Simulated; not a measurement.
# How SnS₂ absorbs light

Berndtite-2T (SnS₂), trigonal, space group P3̄m1 (No. 164); a = 3.639 Å and c = 5.868 Å. The program computed the response with PBE, from independent transitions between the bands, on a mesh of 6 × 6 × 3 k-points, with Gaussian lines of 0.47 eV full width. The curve follows from the dielectric function for the field across the optic axis.

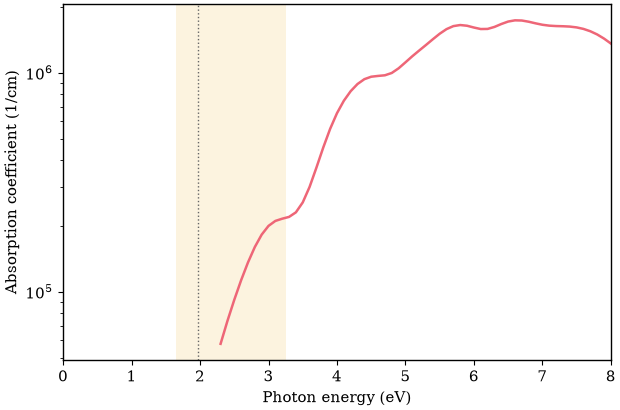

The dotted line marks the smallest vertical gap on the mesh, 1.97 eV. The absorption curve is drawn from 2.2 eV on, since nearer the gap the width of the lines shapes it. At 3.0 eV the coefficient is 200000 per cm, so the intensity falls to 1/e within 50.0 nm. Visible light is shaded.

Weak waves in the curves can still stem from the k-mesh. The attraction between electron and hole is left out; it would move strength to lower energies. Local fields are left out too. The smallest gap of all, 1.43 eV on the mesh, is indirect; the weak absorption that sets in there needs phonons and is missing here. PBE as a rule gives too small gaps, so direct absorption probably starts at a higher energy in the real crystal. Spin–orbit coupling, sizeable for Sn, isn't included.

Measured cost: 4.5 s on 16 threads of Arm Neoverse V2, shared host (SCF and optical response, PBE, SnS2, 3 atoms, k-mesh 6×6×3, cutoff 420 eV, dense mesh 6×6×3).
